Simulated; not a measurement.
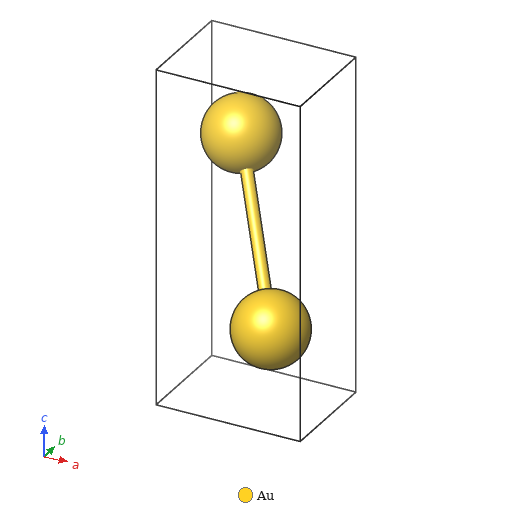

System: Au, space group P6_3/mmc (No. 194). The picture shows the conventional cell.

The given structure:
```xyz
2
Lattice="1.4316 -2.4798 0.0000 1.4316 2.4798 0.0000 0.0000 0.0000 4.7993" Properties=species:S:1:pos:R:3 pbc="T T T"
Au    1.4316   -0.8265    1.1998
Au    1.4316    0.8265    3.5995
```

Calculation: harmonic phonon frequencies at the zone centre with atoms at rest in the given cell, without the long-range term of polar modes, the three translations left out, imaginary frequencies are negative; plane waves with PAW datasets, Γ-centred k mesh. Level: PBEsol, no spin polarisation.

- wave cutoff: 420 eV
- k mesh: 18×18×10
- occupations: Fermi–Dirac
- smearing width: 0.15 eV
- pressure: 0 GPa
- phonon method: linear response

Predict the zone-centre optical phonon frequencies (the three acoustic modes are left out).

No frequency is imaginary, so the structure is stable to these displacements (zone-boundary modes weren't tested here). The highest mode lies at 146.0 cm⁻¹. The optical modes lie at 39.6 (×2), 146.0 cm⁻¹.

| frequency (cm⁻¹) |
| --- |
| 39.6 |
| 39.6 |
| 146.0 |

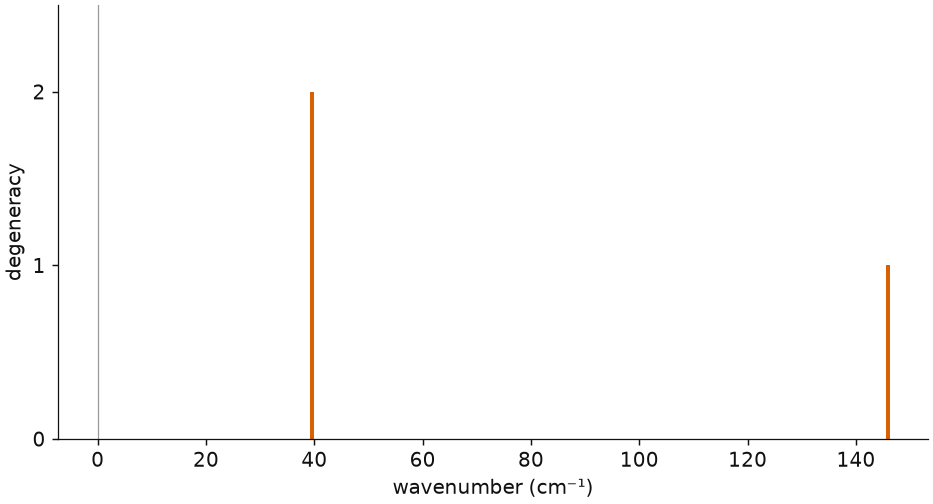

Keep in mind: metal sensitive to the k mesh.

The PBEsol phonon run behind this took 73 s on one thread of Intel Xeon 6975P-C (Granite Rapids), with a peak memory of 1.3 GiB. Command: `dft run input.yaml --threads 1 --pin off --max-ram 3072MiB --backend cpu --events-out ev --progress --plain --runs-dir out`. The host was shared, and the program was a development build.
